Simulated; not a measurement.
# Single-point calculation, with input and output: NiO

The run: single-point calculation of NiO (2 atoms in the cell). Method and program: DFT, PBE, plane waves, PAW, spin-orbit coupling.

The structure derives from an entry of the Crystallography Open Database. Some settings of this run were made unusual or wrong on purpose. Figures and captions count atoms from 1; the log counts them from 0 in places.

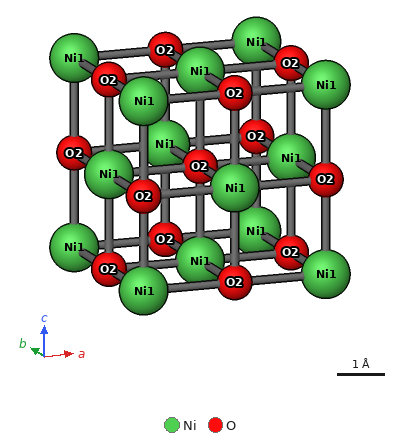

Figure 1. The input geometry (ball-and-stick view of the cell 4 times as large as that of the calculation, set on its symmetry axes, seen slightly off an axis; atoms are numbered from 1 in the order of the input). An atom can appear more than once, as a periodic image. Near neighbours in the periodic cell (some may lie outside the picture): Ni has 6 O at 2.11 Å; O has 6 Ni at 2.11 Å.

### The input
```yaml
crystal:
  lattice:
    - [0.0, 2.1084927028, 2.1084927028]
    - [2.1084927028, 0.0, 2.1084927028]
    - [2.1084927028, 2.1084927028, 0.0]
  atoms:
    - { symbol: Ni, position: [0.0, 0.0, 0.0], spin: 2.0, spin_axis: [0.0, 0.0, 1.0] }
    - { symbol: O, position: [0.5, 0.5, 0.5] }
basis:
  ecutwfc: 420
  ecutrho_ratio: 4
kpoints:
  mp_grid: { grid: [14, 14, 14] }
hamiltonian:
  xc: pbe
scf:
  occupations: { method: fixed }
  max_iter: 60
output:
  forces: true
  stress: true
magnetization:
  noncollinear: true
  spin_orbit: true
```

Launch command:
```bash
dft run input.yaml --threads 4 --pin off --max-ram 7168MiB --backend cpu --events-out ev --progress --plain --runs-dir out
```

### The program's output
```
Warning: output.stress: scf.convergence.dr2_threshold = 1e-7 eV (the SCF's general default) is looser than the 2e-10 eV advised for a printed stress (1e-10 eV for each atom of the cell: 2). What an SCF threshold leaves in a stress goes as its square root, and in the free energy as the threshold itself, and one threshold admits the most on a small cell: of the crystals measured, under no hybrid functional and no lock of the moments, on runs that ended without the residual-converged pass, on stresses that held no estimate of that error, the worst erred by over 100 MPa in a component at 1e-7 eV an atom and by under 5 at 1e-10. Set scf.convergence.dr2_threshold to 2e-10 eV or tighter. The threshold is an SCF's pass mark: one that does not reach it within its budget of iterations ends unconverged, or closes short of it on a stop that the run arms, and scf.convergence.dr2_threshold's page says what that costs each kind of run
Engine: dft, x86_64-unknown-linux-gnu
Pseudopotentials: kind: paw_fr
Pseudopotential: Ni, paw_fr, valence charge 18, recommended cutoff 420 eV (normal), Ni.paw#standard-fr
Pseudopotential: O, paw_fr, valence charge 6, recommended cutoff 420 eV (normal), O.paw#standard-fr
Functional definition: PBE
  parameter kappa = 0.804
  parameter beta = 0.06672455060314922
  exchange = pbe_x(kappa = kappa, mu = beta*pi^2/3)
  correlation = pbe_c(beta = beta)
Crystal: 2 atoms, lattice volume = 18.748 Å³
Basis set: ecut = 420 eV, 339 PW (Γ), exchange–correlation on 40×40×40 points (8 copies of the dense FFT grid, shifted against one another)
Bands: 32, of which v1, the nominal top of the filled ones, is band 24 counted from 1 (23 counted from 0)
Symmetry: 8 space group operations + 8 with time reversal
Magnetic group: BNS 139.537 (UNI 1197), of the structure as read, at distance tolerance 2.7e-5 Å
k-points: 244 of 2744 (time reversal used)
Projection manifold: j_resolved (fully-relativistic pseudo-atomic orbitals)
Non-local potential: Ni, projectors of the file, l = 0: 3, l = 1: 4, l = 2: 6, l = 3: 2
Non-local potential: O, projectors of the file, l = 0: 2, l = 1: 4, l = 2: 2
PAW form: soft (Blöchl's): semilocal exchange-correlation on the pseudo side does not see the compensation charge
PAW one-centre angular grid: Ni, 590 points (default); XC on 64 Gauss nodes
PAW one-centre angular grid: O, 110 points (default); XC on 64 Gauss nodes
Initial density: superposition of atomic densities (chi_scale 0.1, normalization cell, long waves kept (reshape's long-wave potential 0.00 eV rms))
Starting moments: Σ|m| = 2 μB on 1 of 2 sites
Initial wavefunctions: pseudopotential atomic-orbital guess
Functional: x = pbe(κ = 0.804, μ = 0.2195149727645171), c = pbe(β = 0.06672455060314922)
SCF iter   1: F=—  HF=-6408.680412 eV  |F-HF|=—  |Δ(HF+E_count)|=         —  Δρ=4.44e-1  dr2=2.85e1  dr2_m=5.08e0  ethr=3.10e-3  |M|=5.33e-1 ∫|m|=5.41e-1 μB  |m|>n=0.0e0 m-floor=0.0e0 τ_xc=0.0e0 mc-row=0.0e0  β_m=0.30  ⟨swp⟩=4.8  Hψ=32095  notcnv=0  defer=958
preconditioner: auto → none  [insulator: Δε(μ)=0.003 eV  Ē_g=15.419 eV  n_scr=8 (ndim 8)  ℏωp=34.3 eV  f_vac=0.000  ε∞_Penn≈5.9]
SCF iter   2: F=—  HF=-6409.643691 eV  |F-HF|=—  |Δ(HF+E_count)|=   9.63e-1  Δρ=3.74e-1  dr2=1.85e1  dr2_m=6.46e-1  ethr=3.10e-3  |M|=2.01e0 ∫|m|=2.01e0 μB  |m|>n=0.0e0 m-floor=0.0e0 τ_xc=5.6e-5 mc-row=0.0e0  β_m=1.00  ⟨swp⟩=4.1  Hψ=20950  notcnv=0  defer=958
SCF iter   3: F=—  HF=-6405.679208 eV  |F-HF|=—  |Δ(HF+E_count)|=    3.96e0  Δρ=1.08e-1  dr2=1.17e0  dr2_m=7.35e-2  ethr=3.10e-3  |M|=1.99e0 ∫|m|=1.99e0 μB  |m|>n=0.0e0 m-floor=0.0e0 τ_xc=2.2e-3 mc-row=0.0e0  β_m=0.30  ⟨swp⟩=4.0  Hψ=18386  notcnv=0  defer=964
SCF iter   4: F=—  HF=-6406.732372 eV  |F-HF|=—  |Δ(HF+E_count)|=    1.05e0  Δρ=2.25e-1  dr2=7.61e0  dr2_m=1.30e0  ethr=3.10e-3  |M|=1.46e0 ∫|m|=1.46e0 μB  |m|>n=0.0e0 m-floor=0.0e0 τ_xc=3.6e-3 mc-row=0.0e0  β_m=0.30  ⟨swp⟩=3.5  Hψ=17335  notcnv=0  defer=967
SCF iter   5: F=—  HF=-6405.847969 eV  |F-HF|=—  |Δ(HF+E_count)|=   8.84e-1  Δρ=5.19e-2  dr2=2.92e-1  dr2_m=7.95e-2  ethr=3.10e-3  |M|=1.98e0 ∫|m|=1.99e0 μB  |m|>n=0.0e0 m-floor=0.0e0 τ_xc=2.9e-3 mc-row=0.0e0  β_m=1.00  ⟨swp⟩=3.1  Hψ=15605  notcnv=0  defer=964
SCF iter   6: F=—  HF=-6405.847135 eV  |F-HF|=—  |Δ(HF+E_count)|=   8.34e-4  Δρ=2.77e-2  dr2=1.13e-1  dr2_m=2.06e-3  ethr=1.22e-3  |M|=1.99e0 ∫|m|=2.00e0 μB  |m|>n=0.0e0 m-floor=0.0e0 τ_xc=4.5e-3 mc-row=0.0e0  β_m=0.30  ⟨swp⟩=2.0  Hψ=10693  notcnv=0  defer=971
SCF iter   7: F=—  HF=-6405.908430 eV  |F-HF|=—  |Δ(HF+E_count)|=   6.13e-2  Δρ=1.57e-2  dr2=3.75e-2  dr2_m=1.95e-3  ethr=4.72e-4  |M|=1.99e0 ∫|m|=2.00e0 μB  |m|>n=0.0e0 m-floor=0.0e0 τ_xc=5.1e-3 mc-row=0.0e0  β_m=0.30  ⟨swp⟩=2.0  Hψ=7763  notcnv=0  defer=975
Mixer restart at iter 7: flushing history
spin-set hold released at iteration 7 (site moments contracting): the magnetisation degrees of freedom join the quasi-Newton model from the next iteration; the mixer history was flushed
SCF iter   8: F=—  HF=-6405.941255 eV  |F-HF|=—  |Δ(HF+E_count)|=   3.28e-2  Δρ=1.04e-2  dr2=8.32e-3  dr2_m=4.75e-3  ethr=1.56e-4  |M|=1.99e0 ∫|m|=2.00e0 μB  |m|>n=0.0e0 m-floor=0.0e0 τ_xc=5.5e-3 mc-row=0.0e0  β_m=0.33  ⟨swp⟩=2.5  Hψ=11731  notcnv=0  defer=976
SCF iter   9: F=—  HF=-6405.959173 eV  |F-HF|=—  |Δ(HF+E_count)|=   1.79e-2  Δρ=6.43e-3  dr2=5.68e-3  dr2_m=7.74e-4  ethr=3.47e-5  |M|=1.99e0 ∫|m|=2.00e0 μB  |m|>n=0.0e0 m-floor=0.0e0 τ_xc=5.6e-3 mc-row=0.0e0  β_m=0.34  ⟨swp⟩=3.2  Hψ=16309  notcnv=0  defer=976
SCF iter  10: F=—  HF=-6405.976185 eV  |F-HF|=—  |Δ(HF+E_count)|=   1.70e-2  Δρ=1.77e-3  dr2=4.68e-5  dr2_m=1.41e-4  ethr=2.37e-5  |M|=1.99e0 ∫|m|=2.01e0 μB  |m|>n=0.0e0 m-floor=0.0e0 τ_xc=5.9e-3 mc-row=0.0e0  β_m=0.48  ⟨swp⟩=2.7  Hψ=14111  notcnv=0  defer=976
SCF iter  11: F=—  HF=-6405.976990 eV  |F-HF|=—  |Δ(HF+E_count)|=   8.05e-4  Δρ=7.60e-4  dr2=4.06e-6  dr2_m=2.51e-5  ethr=1.95e-7  |M|=1.99e0 ∫|m|=2.01e0 μB  |m|>n=0.0e0 m-floor=0.0e0 τ_xc=6.0e-3 mc-row=0.0e0  β_m=0.58  ⟨swp⟩=2.0  Hψ=14384  notcnv=0  defer=976
SCF iter  12: F=—  HF=-6405.977092 eV  |F-HF|=—  |Δ(HF+E_count)|=   1.02e-4  Δρ=1.40e-4  dr2=1.50e-6  dr2_m=8.63e-7  ethr=1.69e-8  |M|=1.99e0 ∫|m|=2.01e0 μB  |m|>n=0.0e0 m-floor=0.0e0 τ_xc=6.0e-3 mc-row=0.0e0  β_m=0.72  ⟨swp⟩=2.0  Hψ=12780  notcnv=0  defer=976
SCF iter  13: F=—  HF=-6405.977092 eV  |F-HF|=—  |Δ(HF+E_count)|=   1.80e-7  Δρ=3.73e-5  dr2=5.94e-8  dr2_m=6.16e-8  ethr=4.17e-10  |M|=1.99e0 ∫|m|=2.01e0 μB  |m|>n=0.0e0 m-floor=0.0e0 τ_xc=6.1e-3 mc-row=0.0e0  β_m=0.86  ⟨swp⟩=3.2  Hψ=29798  notcnv=0
SCF iter  14: F=-6405.977092 eV  HF=-6405.977092 eV  |F-HF|=2.23e-8  |Δ(HF+E_count)|=   4.97e-8  Δρ=1.29e-5  dr2=2.34e-8  dr2_m=4.38e-9  ethr=2.48e-10  |M|=1.99e0 ∫|m|=2.01e0 μB  |m|>n=0.0e0 m-floor=0.0e0 τ_xc=6.1e-3 mc-row=0.0e0  ⟨swp⟩=4.0  Hψ=22049  notcnv=0
SCF 1 converged in 14 iterations: F = -6405.977092 eV  dr2 = 2.34e-8
  greatest PAW one-centre occupation: 1.001 electrons in one spin orbital (limit 2), on the Ni atom at site 0 (counted from 0), in its partial waves of l = 1
```

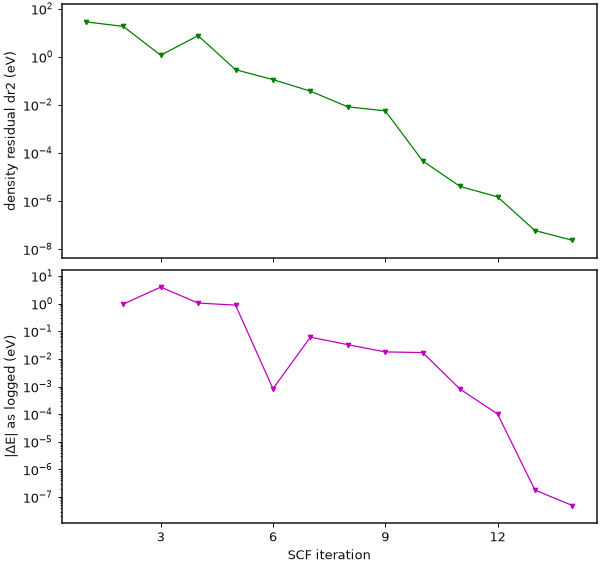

Figure 2. Convergence of the self-consistent field: density residual dr2 and size of the energy change against the SCF iteration. The residual comes down, with one marked jump up, by a factor of about 7, at step 4.

```
SCF converged after 14 iterations
Magnetization: |M| = 1.9927 μB,  M = (+0.0000, +0.0000, +1.9927) μB
Absolute magnetization: 2.0062 μB (∫|m|, with the PAW one-centre terms)
  site 0: m = (+0.0000, +0.0000, +1.5804) μB, |m| = 1.5804 μB  (R = 0.87 Å)
  site 1: m = (-0.0000, +0.0000, +0.3532) μB, |m| = 0.3532 μB  (R = 0.87 Å)
Free energy (F): -6405.977092 eV
Harris-Foulkes:  -6405.977092 eV  (|F-HF|=2.23e-8)
Internal energy: -6405.977092 eV  (E = F + TS)
E sigma→0 (E₀):  -6405.977092 eV
Fermi energy:    13.981017 eV
--- Per-component energies (eV) ---
  E_band       = -340.607421
  E_kinetic    = 450.657895
  E_local      = -4045.422431  (includes V_loc(G=0)·N_el)
  E_nonlocal   = 692.143744
  E_hartree    = 1664.170880
  E_xc         = -155.687272
  E_vxc        = -199.677056  (∫ρ·V_xc dr)
  E_paw        = -1791.916917  (= ΣΔE_a)
  E_vpaw       = -566.645887  (= ΣTr[D̂ρ^β])
  E_aug_tail   = 0.002968  (compensation charges beyond the density's cutoff)
  E_ewald      = -3219.925959
  E_smearing   = -0.000000  (= −TS)
  E_closure    = 0.000000  (closes the sum)
  Σ components = -6405.977092   (vs F -6405.977092, Δ=0.00e0)
--- Forces (eV/Å), atoms counted from 1 ---
  atom   1  Ni     0.00000000     0.00000000    -0.00000000
  atom   2  O      0.00000000    -0.00000000     0.00000000
  max |Σ_I F_I| component: 6.94e-18 eV/Å
--- Stress (GPa, compression-positive) ---
        2.232747       0.000000       0.000000
        0.000000       2.232747       0.000000
        0.000000       0.000000       2.220825
  P = ⅓ Tr σ = 2.2288 GPa (22.288 kbar)
--- Band table (eV; the first three rows and the last of 244) ---
  k-point 0: bands = ["-90.7457", "-88.7069", "-52.2228", "-51.7188", "-50.4080", "-49.2991", "-48.8044", "-48.4229", "-6.2499", "-5.7190", "10.4961", "10.5072", "10.9686", "10.9851", "11.0019", "11.0580", "11.1193", "11.1485", "11.5820", "11.5978", "11.6133", "11.9834", "12.0265", "12.0711", "13.4012", "13.4037", "15.1532", "15.5553", "31.4177", "31.5002", "32.3940", "32.4064"]
  k-point 1: bands = ["-90.7455", "-88.7067", "-52.2233", "-51.7194", "-50.4086", "-49.2997", "-48.8051", "-48.4236", "-6.1941", "-5.6611", "10.0785", "10.0889", "10.3635", "10.9890", "11.0544", "11.0680", "11.3097", "11.3189", "11.3780", "11.4914", "11.5266", "12.1051", "12.1361", "12.2485", "13.6391", "13.6436", "15.5375", "15.9607", "30.0976", "30.2030", "32.2196", "32.2242"]
  k-point 2: bands = ["-90.7452", "-88.7064", "-52.2247", "-51.7209", "-50.4103", "-49.3015", "-48.8070", "-48.4255", "-6.0337", "-5.4944", "9.3921", "9.5117", "9.5241", "9.9724", "10.8077", "10.8196", "11.1559", "11.1669", "11.5395", "12.0950", "12.1307", "12.2591", "12.2744", "12.4280", "14.1606", "14.1691", "16.4158", "16.8678", "28.2480", "28.4506", "31.4682", "31.5213"]
  k-point 243: bands = ["-90.7426", "-88.7035", "-52.2334", "-51.7387", "-50.4187", "-49.3142", "-48.8308", "-48.4349", "-4.8908", "-4.2582", "7.1549", "7.5653", "9.6906", "9.7333", "10.2376", "10.2806", "10.2828", "10.8397", "11.0923", "11.3314", "11.9934", "12.1038", "13.0151", "13.1121", "13.8130", "14.3097", "19.6773", "20.1829", "24.1977", "24.6259", "25.8558", "26.1479"]
```

### What the run reported

| quantity | value |
| --- | --- |
| outcome | converged |
| space group (tolerance 0.01 Å) | Fm-3m (225) |
| electrons treated | 24 |
| free energy | −6405.9771 eV |
| Fermi energy | 13.981 eV |
| net moment of the cell | 1.99 μB |
| integrated absolute moment | 2.01 μB |
| pressure | 2.23 GPa |
| largest force (length of the vector) | under 0.001 eV/Å |
| hardware | 4 threads of AMD EPYC (Zen 5), 32 GiB of memory available, shared host |
| wall time | 6.3 s (CPU time 24 s) |
| peak memory | 0.68 GiB |

The input was spoiled on purpose: fixed occupations whatever the gap (`scf.occupations`). Fixed occupations are valid only where a gap stays open. The run converged all the same; its numbers are those of the faulty input and shouldn't be used. Warnings of the run: filled and empty bands overlap; the SCF threshold is looser than advised for the printed stress.
